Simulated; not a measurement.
# CaSi2 with a Si vacancy: spectral function in the small cell's zone, part 2 of 2

Aim: the bands of CaSi2 with a Si vacancy unfolded onto the small cell's zone, to see what the defect does to them.

DFT, PBEsol, plane-wave PAW, default files, scalar-relativistic.

So far. Step 2 (The host crystal): The run ends at a pressure of -1.49 GPa, with forces up to 0.073 eV/Å.

## Step 4: Effective bands

The supercell folds the bands of 8 small cells together. Projecting each state on the small cell's wave vectors undoes that and gives the initial-state part of what angle-resolved photoemission maps, without matrix elements.

input.yaml

```yaml
crystal:
  lattice:
    - [0.0, 6.648063876, 0.0]
    - [-7.6765229368, 2.216021292, -5.2785132902]
    - [-7.6765229368, -2.216021292, 5.2785132902]
  atoms:
    - { symbol: Ca, position: [-0.0037106488, 0.7441454801, 0.7465061919] }
    - { symbol: Ca, position: [0.5096865486, 0.8737128476, 0.8762871524] }
    - { symbol: Ca, position: [0.0007382823, 0.5000218391, 0.4971656741] }
    - { symbol: Ca, position: [0.497246732, 0.6246580358, 0.6242211654] }
    - { symbol: Ca, position: [0.0007382823, 0.2528343259, 0.2499781609] }
    - { symbol: Ca, position: [0.49570671, 0.3826326252, 0.3673673748] }
    - { symbol: Ca, position: [-0.0037106488, 0.0034938081, 0.0058545199] }
    - { symbol: Ca, position: [0.497246732, 0.1257788346, 0.1253419642] }
    - { symbol: Si, position: [0.1986597148, 0.457440273, 0.0442818986] }
    - { symbol: Si, position: [0.6955930412, 0.5799462231, 0.1700537769] }
    - { symbol: Si, position: [0.1978764074, 0.2004636, 0.7958214444] }
    - { symbol: Si, position: [0.6940478767, 0.3307513734, 0.9200918355] }
    - { symbol: Si, position: [0.1978764074, 0.9541785556, 0.5495364] }
    - { symbol: Si, position: [0.700949792, 0.0781925129, 0.6718074871] }
    - { symbol: Si, position: [0.1986597148, 0.7057181014, 0.292559727] }
    - { symbol: Si, position: [0.6940478767, 0.8299081645, 0.4192486266] }
    - { symbol: Si, position: [0.8053698785, 0.5451542571, 0.9567624857] }
    - { symbol: Si, position: [0.804024747, 0.2952740067, 0.7048215597] }
    - { symbol: Si, position: [0.3000983906, 0.4178196881, 0.8304095202] }
    - { symbol: Si, position: [0.804024747, 0.0451784403, 0.4547259933] }
    - { symbol: Si, position: [0.3062006974, 0.1696096885, 0.5803903115] }
    - { symbol: Si, position: [0.8053698785, 0.7932375143, 0.2048457429] }
    - { symbol: Si, position: [0.3000983906, 0.9195904798, 0.3321803119] }
kpoints:
  mp_grid: { grid: [6, 4, 4] }
scf:
  occupations: { method: fermi_dirac, width: 0.05 }
  n_extra_bands: 27
hamiltonian:
  xc: pbesol
  pseudopotentials: { kind: paw }
output:
  forces: true
  stress: true
  dos:
    projected:
      site_lists:
        Ca: [0, 1, 2, 3, 4, 5, 6, 7]
        Si: [8, 9, 10, 11, 12, 13, 14, 15, 16, 17, 18, 19, 20, 21, 22]
    de: 0.05
    e_range: [-30, 12]
    method: { smearing: { sigma: 0.1, scheme: gaussian } }
  eigenstates:
    kpoints:
      - [0.0, 0.0, 0.0]
      - [0.0, -0.08333333, 0.08333333]
      - [0.0, -0.16666667, 0.16666667]
      - [0.0, -0.25, 0.25]
      - [0.0, -0.33333333, 0.33333333]
      - [0.0, -0.41666667, 0.41666667]
      # [... 38 more points ...]
      - [-0.38601575, 0.46200525, 0.38601575]
      - [-0.5, 0.5, -0.5]
    e_range: [-9.0, 4.0]
    unfold: { supercell_matrix: [[1, 1, -2], [-2, 2, -1], [-2, 2, 1]] }
```

Command:

```
> dft run input.yaml --threads 2 --pin off --max-ram 6144MiB --backend cpu --events-out ev --progress --plain --runs-dir out
```

Numbers of over 12 decimals in the logs are rounded to 6 here.

The program printed:

```text
[...]
Crystal: 23 atoms, lattice volume = 538.767 Å³
Basis set: ecut = 420 eV, 10503 PW (Γ), exchange–correlation on 90×144×144 points (8 copies of the dense FFT grid, shifted against one another)
Bands: 97, of which v1, the nominal top of the filled ones, is band 70 counted from 1 (69 counted from 0)
Symmetry: 2 space group operations
[...]
k-points: 34 of 96 (time reversal used)
[...]
SCF iter   1: F=—  HF=-23679.598147 eV  |F-HF|=—  |Δ(HF+E_count)|=         —  Δρ=3.06e-3  dr2=1.15e-1  ethr=1.77e-3  ⟨swp⟩=7.9  Hψ=15588  notcnv=0  defer=327
[...]
SCF iter   8: F=-23679.579150 eV  HF=-23679.579150 eV  |F-HF|=1.39e-8  |Δ(HF+E_count)|=   4.05e-8  Δρ=1.35e-6  dr2=2.71e-8  ethr=7.14e-11  ⟨swp⟩=16.4  Hψ=18461  notcnv=0
SCF 1 converged in 8 iterations: F = -23679.579150 eV  dr2 = 2.71e-8
[...]
NSCF: frozen V_eff on 46 k-points
SCF converged after 8 iterations
Free energy (F): -23679.579150 eV
[...]
Internal energy: -23679.504677 eV  (E = F + TS)
E sigma→0 (E₀):  -23679.541914 eV
Entropy (-TS):   -0.074473 eV (-3.238 meV/atom)
Fermi energy:    6.742696 eV
[...]
--- Forces (eV/Å), atoms counted from 1 ---
  atom   1  Ca    -0.00387382    -0.01129067    -0.00304021
  atom   2  Ca     0.00000000     0.00709073     0.00271617
  atom   3  Ca    -0.00935523    -0.00873567     0.00507354
  atom   4  Ca     0.00004897     0.00859583     0.00674613
  atom   5  Ca     0.00935523    -0.00873567     0.00507354
  atom   6  Ca     0.00000000     0.00199706    -0.00553714
  atom   7  Ca     0.00387382    -0.01129067    -0.00304021
  atom   8  Ca    -0.00004897     0.00859583     0.00674613
  atom   9  Si     0.01262990     0.02360744    -0.02503561
  atom  10  Si     0.00000000     0.01881175    -0.01770444
  atom  11  Si     0.01164855    -0.00046743    -0.00955819
  atom  12  Si    -0.00260972    -0.00551550     0.00025678
  atom  13  Si    -0.01164855    -0.00046743    -0.00955819
  atom  14  Si     0.00000000     0.00311251    -0.00199727
  atom  15  Si    -0.01262990     0.02360744    -0.02503561
  atom  16  Si     0.00260972    -0.00551550     0.00025678
  atom  17  Si    -0.01182651    -0.00369340     0.01388038
  atom  18  Si     0.00980160     0.00135093     0.00222544
  atom  19  Si    -0.00844696    -0.01686832     0.01539047
  atom  20  Si    -0.00980160     0.00135093     0.00222544
  atom  21  Si     0.00000000    -0.00499626     0.01064189
  atom  22  Si     0.01182651    -0.00369340     0.01388038
  atom  23  Si     0.00844696    -0.01686832     0.01539047
  max |Σ_I F_I| component: 1.78e-5 eV/Å
--- Stress (GPa, compression-positive) ---
       -1.221364       0.000000       0.000000
        0.000000      -1.059850       0.064497
        0.000000       0.064497      -2.928187
  P = ⅓ Tr σ = -1.7365 GPa (-17.365 kbar)
--- Band table (eV; the first three rows and the last of 34) ---
  k-point 0: bands = [... 66 lower, 5.5910, 6.4159, 6.7576, 6.8941, 6.9868, 7.0718, 7.1488, 7.1930, ... 23 higher]
  k-point 1: bands = [... 66 lower, 5.7357, 6.2128, 6.5584, 6.8079, 6.8975, 7.1327, 7.2421, 7.3838, ... 23 higher]
  k-point 2: bands = [... 66 lower, 5.9192, 5.9236, 6.1668, 6.4842, 6.9019, 7.1887, 7.3029, 7.4987, ... 23 higher]
  k-point 33: bands = [... 66 lower, 5.7521, 5.9742, 6.2546, 6.6916, 6.7144, 7.0266, 7.0850, 7.5375, ... 23 higher]
```

Wall time 6.2 min (2 threads of Arm Neoverse V1, shared host); peak memory 2.3 GiB.

Numbers from this step:

```yaml
free_energy: -23679.5791 eV
pressure: -1.736 GPa
zero_of_energy: Fermi level
share_of_occupied_states_in_no_projected_shell: 0.0245 of the occupied states in the window
dos_at_the_fermi_level: 9.179 states/eV/cell
```

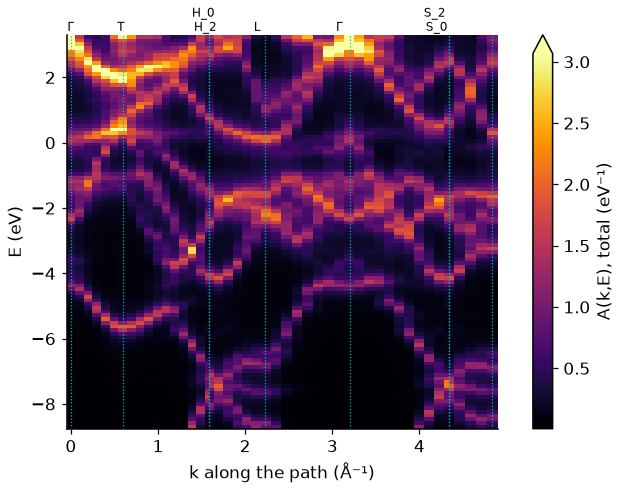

A(k,E), total over k along the path and E. Zero: Fermi level.

Peaks of A(k,E) at the labelled points: for each region the eleven nearest the zero at most, each over 6 % of that point's highest, less those above the energy where the solved bands run out; weight and spread sum the levels within three half widths or 0.3 eV, so near peaks share levels. Peaks of the spectral function, the first 40 of 73 rows:

```tsv
point	weight on	E (eV)	A (1/eV)	weight near the peak	rms spread of levels (eV)
Γ	total	-4.38	1.168	0.648	0.145
Γ	total	-3.6	0.63	0.423	0.259
Γ	total	-2.3	1.742	0.798	0.047
Γ	total	-1.16	1.435	0.915	0.142
Γ	total	0.1	1.465	1.084	0.215
Γ	total	3.08	4.807	2.908	0.143
T	total	-5.66	1.998	0.938	0
T	total	-1.34	0.784	0.681	0.195
T	total	-1.06	0.951	0.647	0.165
T	total	0.4	3.148	2.202	0.166
T	total	0.68	2.423	2.368	0.211
T	total	1.32	1.08	0.493	0.164
T	total	2	3.77	2.229	0.13
T	total	2.78	1.706	0.894	0.186
H_2	total	-6.8	0.747	0.725	0.205
H_2	total	-5.76	0.211	0.073	0.049
H_2	total	-4.06	1.704	0.899	0.085
H_2	total	-3.36	0.272	0.077	0.219
H_2	total	-2.52	1.245	1.002	0.181
H_2	total	-1.46	1.399	0.834	0.134
H_2	total	-0.28	0.245	0.054	0
H_2	total	0.32	0.721	0.265	0.063
H_2	total	0.78	1.712	0.779	0.044
H_2	total	2.78	1.678	1.017	0.15
H_0	total	-8.04	1.169	0.514	0.043
H_0	total	-7.42	1.504	1.16	0.156
H_0	total	-7.12	1.557	1.176	0.16
H_0	total	-5.98	0.18	0.053	0
H_0	total	-5	0.175	0.053	0.126
H_0	total	-4.08	1.825	0.872	0.047
H_0	total	-2.46	1.67	0.958	0.163
H_0	total	-1.58	1.42	0.907	0.14
H_0	total	0.74	1.611	0.952	0.163
H_0	total	2.66	1.637	0.999	0.149
L	total	-8.62	1.062	0.487	0
L	total	-7.64	0.773	0.33	0
L	total	-6.82	1.124	0.763	0.197
L	total	-6.42	0.754	0.763	0.197
L	total	-2.18	2.228	1.508	0.146
L	total	-1.58	1.869	1.295	0.251
```

The DOS has structure finer than the step of the table below, so its rows give means over 2 eV, whole bins alone (the curve runs from -24.0 to 3.02 eV). Peaks (eV: height): total -21.8: 122, -1.4: 19.3; Si 3p -2.2: 12.3, -1.4: 15.4, -0.1: 6.37, 2.2: 6.17; Si 3s -9.6: 5.07, -8.9: 5.60, -8.5: 5.52, -6.7: 4.69; Ca 3d* 1.5: 6.66, 2.6: 12.5; Ca 4s -5.1: 0.983, -1.2: 1.23, 0.4: 1.30, 2.2: 1.76.

* holds the states left over by the projection beside any projected weight of its own. Table of DOS by E, zero at the Fermi level; means over each step; values in states/eV/cell:

```tsv
E (eV)	total	Si 3p	Si 3s	Ca 3d*	Ca 4s	Ca 4p	Ca 3p
-22	24.0	0.204	0.0324	0	0.0252	0	23.7
-20	0	0	0	0	0	0	0
-18	0	0	0	0	0	0	0
-16	0	0	0	0	0	0	0
-14	0	0	0	0	0	0	0
-12	0.00604	5.0e-4	0.00432	1.4e-5	0.00119	1.8e-5	0
-10	4.38	0.874	3.12	0.0146	0.336	0.0313	0
-8	3.98	1.16	2.68	0.0264	0.0989	0.0220	0
-6	5.14	2.17	2.65	0.0628	0.227	0.0241	0
-4	6.86	5.24	1.00	0.117	0.459	0.0460	0
-2	14.0	11.7	0.787	0.779	0.653	0.0887	0
0	8.82	4.81	0.575	2.65	0.770	0.0183	0
2	14.9	4.55	1.24	7.98	1.10	0.0109	0
```

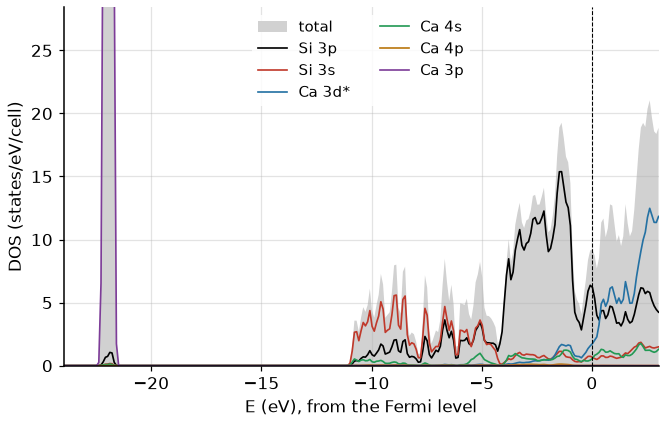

DOS against E. The peaks of deep states run off the scale.

Simulated valence spectra by photon energy, shown to 13 eV, since a deeper line would dwarf them at some energies; the 100 % can be that line's tail at the edge; this run's widths, added to any smearing of the DOS itself: Gaussian 0.6 eV, Lorentzian 0.1 eV. The intensity by binding energy, zero at the Fermi level; values in % of the maximum within 13 eV:

```tsv
binding energy (eV)	21.2 eV	60 eV	1486.7 eV	5414.7 eV	9251.7 eV
-1	1.06	1.01	0.874	0.567	0.516
0	38.4	31.2	19.9	12.9	11.8
1	88.3	83.2	58.6	35.0	31.5
2	56.4	70.8	61.6	34.8	30.3
3	39.4	59.4	62.5	38.7	34.8
4	17.0	28.0	33.5	22.4	20.6
5	15.4	27.4	70.5	67.5	67.2
6	11.8	22.0	60.6	58.0	57.5
7	10.5	20.7	59.1	56.7	56.2
8	7.06	14.8	48.8	48.3	48.2
9	13.1	28.4	98.5	98.6	98.6
10	10.3	22.9	84.6	85.9	86.3
11	2.63	5.88	23.3	24.0	24.2
12	-	0.366	1.41	1.21	1.15
```

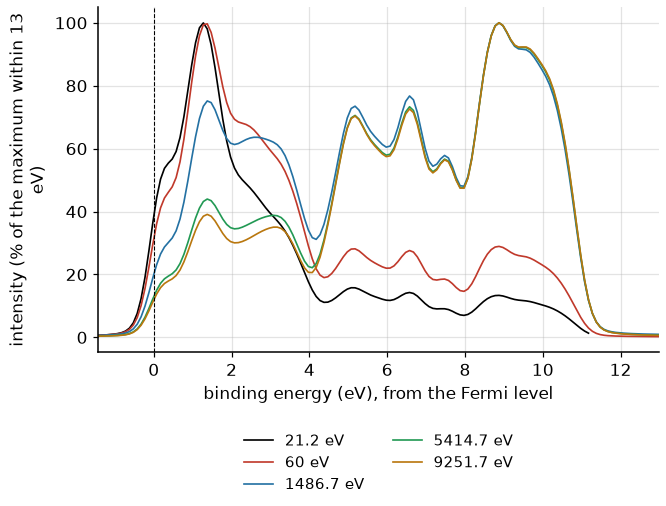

Intensity, plotted against binding energy.

Maxima picked by a test of local sharpness, so broad peaks and shoulders can be missing; peaks within 0.45 eV of a curve's cut are left out. Valence peaks, by row:

```tsv
photon energy (eV)	binding energy (eV)	height (% of the maximum within 13 eV)	main shell	its share (%)
21.2	8.85	13.36	Si 3s	60.36
21.2	6.55	14.26	Si 3s	41.22
21.2	5.1	15.82	Si 3p	37.15
21.2	1.25	100	Ca 3d*	69.45
60	21.9	350	Ca 3p	99.2
60	8.85	28.94	Si 3s	71.72
60	6.6	27.62	Si 3s	54.9
60	5.15	28.22	Si 3s	47.09
60	1.35	100	Si 3p	58.95
1487	21.9	2797	Ca 3p	99.85
1487	8.85	100	Si 3s	92.55
1487	7.5	57.9	Si 3s	90.5
1487	6.6	76.81	Si 3s	88.04
1487	5.15	73.58	Si 3s	80.55
1487	2.6	63.63	Si 3p	64.5
1487	1.4	75.28	Si 3p	63.32
5415	21.9	1295	Ca 3p	99.76
5415	8.85	100	Si 3s	96.08
5415	7.5	56.77	Si 3s	95.81
5415	6.6	73.37	Si 3s	95.68
5415	5.15	70.62	Si 3s	87.12
5415	3.1	38.8	Si 3s	53.78
5415	1.4	43.99	Si 3s	45.88
9252	21.9	900.1	Ca 3p	99.67
9252	8.9	100	Si 3s	96.51
9252	7.5	56.54	Si 3s	96.7
9252	6.6	72.67	Si 3s	97.1
9252	5.15	70.43	Si 3s	87.81
9252	3.15	35.09	Si 3s	59.49
9252	1.35	39.09	Si 3s	51.25
```

The intensity has structure finer than the step of the table below, so its rows give means over 2.5 eV, whole bins alone (the curve runs from -24.0 to 1.43 eV). Peaks (eV: height): Si K-beta -1.48: 100.0; Si K-beta, E along x -2.17: 82.4; Si K-beta, E along y -2.27: 84.7; Si K-beta, E along z -1.27: 166; Si L2,3 -8.88: 99.9, -7.47: 57.8, -6.58: 75.7, -5.17: 64.9.

Shapes are the site's partial DOS without matrix elements, which overweights lines from ligand s bands. The intensity by emission energy less the core level's binding energy, zero at the Fermi level; means over each step; values in % of the unpolarised maximum:

```tsv
emission energy less the core level's binding energy (eV)	Si K-beta	Si K-beta, E along x	Si K-beta, E along y	Si K-beta, E along z	Si L2,3
-22.5	1.35	0.910	0.908	2.22	0.609
-20.0	0.288	0.230	0.230	0.402	0.0122
-17.5	0.202	0.191	0.191	0.222	0.0126
-15.0	0.306	0.305	0.305	0.307	0.0255
-12.5	0.727	0.762	0.757	0.659	0.248
-10.0	8.02	9.94	9.90	4.23	69.2
-7.5	13.8	19.0	19.3	3.14	60.3
-5.0	27.3	25.7	25.5	30.5	42.6
-2.5	87.7	73.8	73.6	116	18.3
0.0	33.3	20.7	21.4	56.3	6.50
```

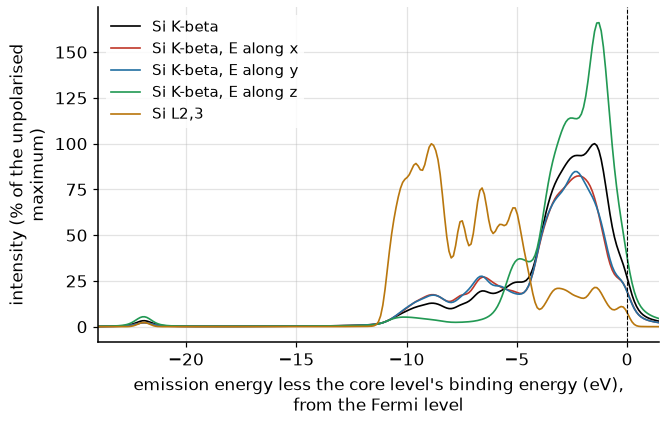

Intensity, plotted against emission energy less the core level's binding energy.

Window up to 3.0 eV. Shell moments, by row:

```tsv
element	shell	occupied states an atom	centre of occupied part (eV)	rms width of occupied part (eV)	centre up to the window's top (eV)	rms width up to the window's top (eV)
Ca	4s	0.5132	-4.415	3.767	-1.707	4.149
Ca	3p	5.933	-21.92	0.1465	-21.92	0.1465
Ca	4p	0.05573	-4.439	3.045	-3.986	3.327
Si	3s	1.403	-7.171	2.765	-5.96	4.02
Si	3p	3.192	-3.283	2.874	-2.188	3.277
Ca	3d*	0.38	-1.765	1.76	1.439	1.578
```

Recipe: projected DOS times atomic cross section and asymmetry factor (unpolarised light, 54.7° from the beam), occupied states only, Fermi edge at 300 K, a Lorentzian width of 0.1 eV growing by 0 eV per eV of binding energy, and a resolution of 0.6 eV. Curves are cut 10 eV under the photon energy, above any shell that the free atom's threshold puts out of reach, or at the lower edge of the window: 11.2 eV at 21.2 eV, 24 eV at 60 eV, 24 eV at 1486.7 eV, 24 eV at 5414.7 eV and 24 eV at 9251.7 eV. A star in tables and legends marks shells that hold the states left over by the projection (2.5 % of the filled ones), a stand-in for orbitals that the files don't project on. Matrix elements of the solid and inelastic losses aren't modelled, nor non-dipole terms, which matter above 3 keV.

Share of each shell in the spectrum's area (%), by photon energy:

```tsv
shell	21.2 eV	60 eV	1486.7 eV	5414.7 eV	9251.7 eV
Ca 4s	1.7	0.7	1.0	2.4	3.4
Ca 3p	0.0	40.9	77.0	64.3	56.3
Si 3s	13.5	15.2	15.9	29.8	37.7
Si 3p	35.0	31.7	6.0	3.4	2.6
Ca 3d*	49.8	11.5	0.1	0.0	0.0
```

Cross sections used, in Mb an electron:

```tsv
shell	21.2 eV	60 eV	1486.7 eV	5414.7 eV	9251.7 eV
Ca 4s	0.084	0.036	1.7e-4	8.7e-6	2.2e-6
Ca 3p	-	0.17	0.0011	2.0e-5	3.2e-6
Si 3s	0.13	0.15	5.3e-4	2.1e-5	4.8e-6
Si 3p	0.15	0.13	8.8e-5	1.1e-6	1.4e-7
Ca 3d*	3.3	0.77	3.2e-5	1.4e-7	1.3e-8
```

States with weight above 0.08 nearest the zero at T of the zone, within the window kept, -9.0 to 3.3 eV (levels that the program groups as degenerate share a row):

```tsv
E (eV)	weight, total
-1.36	0.16
-1.06	0.10
-1.04	0.27
0.25	0.19
0.38	0.62
0.43	0.59
0.70	0.75
1.03	0.17
1.30	0.11
1.38	0.13
```

The largest force component on a free atom is 0.025 eV/Å, so the atoms are at rest for these settings too. At the Fermi level the DOS is 9.18 states/eV a cell.

## Step 5: Outcome

```yaml
least_gap_of_the_main_run_on_its_meshes_and_path: under 0.05 eV or none
weight_of_the_stored_levels_near_the_edges_6_ev_each_way_at_most_held_by_levels_of_under_half_a_state: 69 %, in 31.0 levels a point
strongest_listed_peak_within_13_ev_of_the_zero_at_1486p7_ev: 8.8 eV binding, mostly Si 3s
strongest_listed_peak_within_13_ev_of_the_zero_at_21p2_ev: 1.2 eV binding, mostly Ca 3d*
```

In words: In CaSi2 with a Si vacancy, 6 % of the unfolded weight of the stored levels near the edges (6 eV each way at most) lies in levels of weight 0.8 or more, which follow one band of the small cell, and 69 % in levels under 0.5 (counting the strongest levels, 40 or so a point); close or degenerate levels can share a band's weight without a visible splitting, and the cell has no clear gap on its mesh. At 21.2 eV the valence spectrum has its highest listed peak within 10.8 eV at 1.2 eV (Ca 3d*). At 1486.7 eV the valence spectrum has its highest listed peaks within 13 eV at 1.4 eV (Si 3p), 2.6 eV (Si 3p), 5.2 eV (Si 3s), 6.6 eV (Si 3s) and 8.8 eV (Si 3s), and the deeper Ca 3p line at 21.9 eV is higher still (without the spin–orbit splitting that a measurement shows). The shell named is the one with most of the intensity, cross sections included, not always the one with most states there. In the main run, from 1486.7 eV towards hard X-rays the Si 3s share grows by 22 points, as its cross section falls more slowly with photon energy than those of the shells it gains on. The structure comes from a computed Materials Project entry, not from a measurement. Point labels of the unfolded spectra are those of the small cell's ideal zone; band tables of other cells use their own zones, and a strained cell shifts the points a little. One cell of 23 atoms and one direction of each star were sampled; over many such cells the split levels would merge into broadened bands.

[Logs are printed without paths, hosts, clocks, repeated set-up lines and the standing remarks that a program may print on its own settings, such as how far it seeks lower states.]

[Hosts, paths, dates, database ids (printed as entryN), source tags and the programs' standing remarks are cut or masked in the printed files.]

[Maps of the electrostatic potential energy from the program leave out the sawtooth potential of an applied field or a dipole correction, so their vacuum need not be flat; work functions include it.]
